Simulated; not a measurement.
# One crystal, many levels of theory: AlPO4 (I-4), part 2 of 2

Wanted: a ladder of band gaps for AlPO4 (I-4), from density functionals to G0W0.

Density functionals, hybrids and G0W0, plane waves, PAW. Known limits of the many-body steps: finite bands, screening cutoff and k mesh; no spin-orbit coupling in G0W0.

So far. Step 4 (PBE0 on the 4×4×4 mesh): Over mesh and listed points the gap is 8.395 eV, direct, at k = Γ. PBE0 against HSE06: 8.395 − 7.625 = +0.770 eV, with the same mesh, files and cutoff, and both edges at the same k points. Step 5 (G0W0@LDA, 6×6×6 mesh, 736 empty bands, screening to 230 …): Over all 36 irreducible mesh points the G0W0 gap is 9.044 eV, direct, at k = Γ. The LDA gap of this run on the mesh is 5.634 eV.

In doubt: masses and optical values from hybrid runs of this build are listed as unsure (step 6), which bears on the screening that GW takes from such a start.

## (6) G0W0@HSE06, 6×6×6 mesh, 342 empty bands, screening to 138 eV, PAW set soft_1 files

This step: G0W0 on HSE06, plane waves, PAW; PAW set soft_1.

Input file input.yaml:

```yaml
crystal:
  lattice:
    - [-2.5103561541, 2.5103561541, 3.6890807833]
    - [2.5103561541, -2.5103561541, 3.6890807833]
    - [2.5103561541, 2.5103561541, -3.6890807833]
  atoms:
    - { symbol: Al, position: [0.0, 0.0, 0.0] }
    - { symbol: P, position: [0.75, 0.25, 0.5] }
    - { symbol: O, position: [0.96197863, 0.59811174, 0.82492434] }
    - { symbol: O, position: [0.86294571, 0.03802137, 0.63613311] }
    - { symbol: O, position: [0.7731874, 0.13705429, 0.17507566] }
    - { symbol: O, position: [0.40188826, 0.2268126, 0.36386689] }
kpoints:
  mp_grid: { grid: [6, 6, 6] }
hamiltonian:
  xc: hse06
  pseudopotentials: { kind: paw, paw: { folder: soft_1 } }
scf:
  occupations: { method: fixed }
gw:
  n_empty_bands: 342
  ecut_chi: 138
  qp_bands: [v2, c2]
  qp_kpoints: band_edges
  screening: { model: contour_deformation }
```

Command:

```
> dft run input.yaml --threads 2 --pin off --max-ram 73728MiB --backend cuda --events-out ev --progress --plain --runs-dir out --devices 1 --max-vram 13GiB
```

Numbers of over 12 decimals in the logs are rounded to 6 here.

Output:

```text
GPUs: using 1 of 1 available (devices: 1).
[...]
GPU FFT provider: cuFFT
GPU libraries: cuBLAS 13.8.2, cuFFT 12.4.0, cuSOLVER 12.3.4
Crystal: 6 atoms, lattice volume = 92.993 Å³
Basis set: ecut = 420 eV, 1849 PW (Γ)
Bands: 22, of which v1, the nominal top of the filled ones, is band 16 counted from 1 (15 counted from 0)
Symmetry: 4 space group operations
[...]
k-points: 36 of 216 (time reversal used)
[...]
1    17      7.3196    -5.6138    -2.6956    -9.2331  0.8996     8.2463     8.2433  root
     1    18     10.3145    -5.9773    -3.4219   -10.7125  0.8868    11.6352    11.6279  root
[...]
35    15     -1.1367   -26.5085     3.4865   -21.8615  0.8372    -2.3051    -2.2973  root
    35    16     -1.1367   -26.5085     3.4865   -21.8615  0.8372    -2.3051    -2.2973  root
    35    17      9.5210    -4.7809    -2.7511    -8.4564  0.8971    10.4488    10.4454  root
    35    18     10.0784    -6.6441    -2.8611   -10.6865  0.8874    11.2655    11.2597  root
[key lines of the parts left out:]
Free energy (F): -3569.434576 eV
Fermi energy:    -0.858810 eV
```

Wall time 4.5 min (1 × NVIDIA H100 80GB HBM3 (shared by 6 runs) with 2 threads of AMD EPYC 7R13 (Zen 3), shared host); peak memory 2.9 GiB; 7 min of CPU time.

This step gave:

```yaml
bands_summed: 358
rpa_eps_infinity_on_this_mesh_eigenvalues: 1.866, 1.866, 1.871
plane_waves_in_the_screening_matrix: 331
g0w0_gap_over_the_corrected_points: 9.653 eV
k_of_the_valence_top: 0, 0, 0
k_of_the_conduction_bottom: 0, 0, 0
starting_gap_on_the_mesh: 7.626 eV
z_at_the_valence_top: 0.8377
z_at_the_conduction_bottom: 0.9016
least_direct_g0w0_gap_over_the_corrected_points: 9.653 eV
```

Over all 36 irreducible mesh points the G0W0 gap is 9.653 eV, direct, at k = Γ. The HSE06 gap of this run on the mesh is 7.626 eV. The two states that bound the G0W0 gap lie that far apart at the start, so the correction of the gap is 9.653 − 7.626 = +2.027 eV. G0W0@HSE06 against G0W0@LDA with 358 bands (a further run, in the table below): 9.653 − 8.887 = +0.766 eV, with the same mesh, files and cutoffs, and both edges at the same k points.

## (7) The ladder

Each gap is the least one over the points named; times are wall times on shared hosts, not benchmarks. A G0W0 time includes the run's own self-consistent start. Runs with listed points see these and the mesh alone, so an edge that moves elsewhere is missed. Rows marked * are further runs, not shown as steps, whose inputs differ from the G0W0 step on the same start in the columns given; solver thresholds can differ too.

| level | mesh | files, cutoff | bands summed, screening | points | gap (eV) | valence top | conduction bottom | least direct gap (eV) | time |
| --- | --- | --- | --- | --- | --- | --- | --- | --- | --- |
| LDA | 6×6×6 | soft_1 PAW, 420 eV | - | mesh and path | 5.634 | Γ | Γ | 5.634 | 10 s |
| HSE06 | 4×4×4 | soft_1 PAW, 420 eV | - | mesh and listed points | 7.625 | Γ | Γ | 7.625 | 17 s |
| PBE0 | 4×4×4 | soft_1 PAW, 420 eV | - | mesh and listed points | 8.395 | Γ | Γ | 8.395 | 18 s |
| G0W0@LDA* | 6×6×6 | soft_1 PAW, 420 eV | 137, 69 eV | all 36 irreducible mesh points | 8.620 | Γ | Γ | 8.620 | 80 s |
| G0W0@LDA* | 6×6×6 | soft_1 PAW, 420 eV | 358, 138 eV | all 36 irreducible mesh points | 8.887 | Γ | Γ | 8.887 | 4.8 min |
| G0W0@LDA | 6×6×6 | soft_1 PAW, 420 eV | 752, 230 eV | all 36 irreducible mesh points | 9.044 | Γ | Γ | 9.044 | 16 min |
| G0W0@LDA* | 4×4×4 | soft_1 PAW, 420 eV | 358, 138 eV | all 14 irreducible mesh points | 8.892 | Γ | Γ | 8.892 | 43 s |
| G0W0@HSE06 | 6×6×6 | soft_1 PAW, 420 eV | 358, 138 eV | all 36 irreducible mesh points | 9.653 | Γ | Γ | 9.653 | 4.5 min |

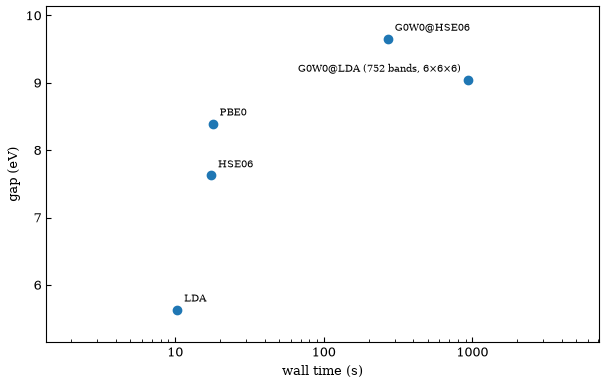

Gap against wall time for the runs shown as steps.

## (8) Results

- LDA, over mesh and path: 5.634 eV
- HSE06, over mesh and listed points: 7.625 eV
- PBE0, over mesh and listed points: 8.395 eV
- G0W0@LDA (752 bands, 6×6×6), over all 36 irreducible mesh points: 9.044 eV
- G0W0@HSE06, over all 36 irreducible mesh points: 9.653 eV
- known limits: finite bands, screening cutoff and k mesh; no spin-orbit coupling in G0W0

What this shows: The rows run from 5.634 eV (LDA) to 9.653 eV (G0W0@HSE06). They differ in mesh, bands and screening cutoff of G0W0 and the points over which the gap was sought as well as in level, so only pairs that share these are like for like. PBE0 against HSE06: 8.395 − 7.625 = +0.770 eV, with the same mesh, files and cutoff, and both edges at the same k points. G0W0@HSE06 against G0W0@LDA with 358 bands: 9.653 − 8.887 = +0.766 eV, with the same mesh, files and cutoffs, and both edges at the same k points. G0W0@LDA (752 bands, 6×6×6) moves the gap of its own start on the mesh by 9.044 − 5.634 = +3.410 eV, between the same two levels. Both edges that LDA shows over mesh and path lie at k points where levels were corrected. Levels at other points were not corrected, so a lower G0W0 gap elsewhere in the zone is not ruled out. G0W0@HSE06 moves the gap of its own start on the mesh by 9.653 − 7.626 = +2.027 eV, between the same two levels. Both edges that HSE06 shows over mesh and listed points lie at k points where levels were corrected. Levels at other points were not corrected, so a lower G0W0 gap elsewhere in the zone is not ruled out. For G0W0@LDA: from 137 bands and 69 eV to 752 bands and 230 eV the gap moves by 9.044 − 8.620 = +0.424 eV (rung by rung 8.620, 8.887, 9.044 eV); bands and screening cutoff rise together, so their parts are not told apart. A line in one over the bands through the two highest rungs gives 9.044 + (9.044 − 8.887) × 358 / (752 − 358) = 9.187 eV, and through the pair below 8.887 + (8.887 − 8.620) × 137 / (358 − 137) = 9.053 eV. The two differ by 0.134 eV, not under the 0.030 eV asked, so the law does not hold well over these rungs and the limit is not known. The other G0W0 rows are shown at one basis each (358 bands), so their distance from the limit is not known here. With the 4×4×4 mesh in place of the 6×6×6 mesh and all else as in the G0W0@LDA row with 358 bands, the gap differs by 8.892 − 8.887 = +0.005 eV, and that of the start by 5.634 − 5.634 = +0.000 eV. The G0W0 runs are scalar-relativistic. G0W0@LDA runs of this series with other atomic data on the same mesh, not shown as steps, give 8.895 eV (hard PAW, 930 eV, 362 bands, screening to 138 eV; the table's row with the same empty bands and screening cutoff has 8.887 eV); where bands and cutoffs differ too, the part of the files is not isolated. Failed or unusable runs of this series, left out of the table: G0W0@PBE0 (6×6×6 mesh, soft_1 PAW files, 420 eV, 342 empty bands) reached its time limit after 3.1 min.

[Paths, hosts, dates, memory and timing lines, banners, echoed tables and standing remarks are left out of the program output.]

[Logs are printed without paths, hosts, clocks, repeated set-up lines and the standing remarks that a program may print on its own settings, such as how far it seeks lower states.]

[Runs of the session that timed out or met a known fault of the program may be left out.]

[Cells called generated may have been cut or substituted from an entry of the Crystallography Open Database or the Materials Project.]

[Hosts, paths, dates, database ids (printed as entryN), source tags and the programs' standing remarks are cut or masked in the printed files.]

[Where an RPA ε∞ is given, it is that of the G0W0 mesh and is not shown converged in it. Names of k-points follow the symmetry that the program found, which can be lower than the space group named. Band edges on a path are those of the sampled points; other points can move an edge, and change direct to indirect where valleys lie close.]

[Hybrid gaps are those of their k-mesh and are not shown converged in it.]
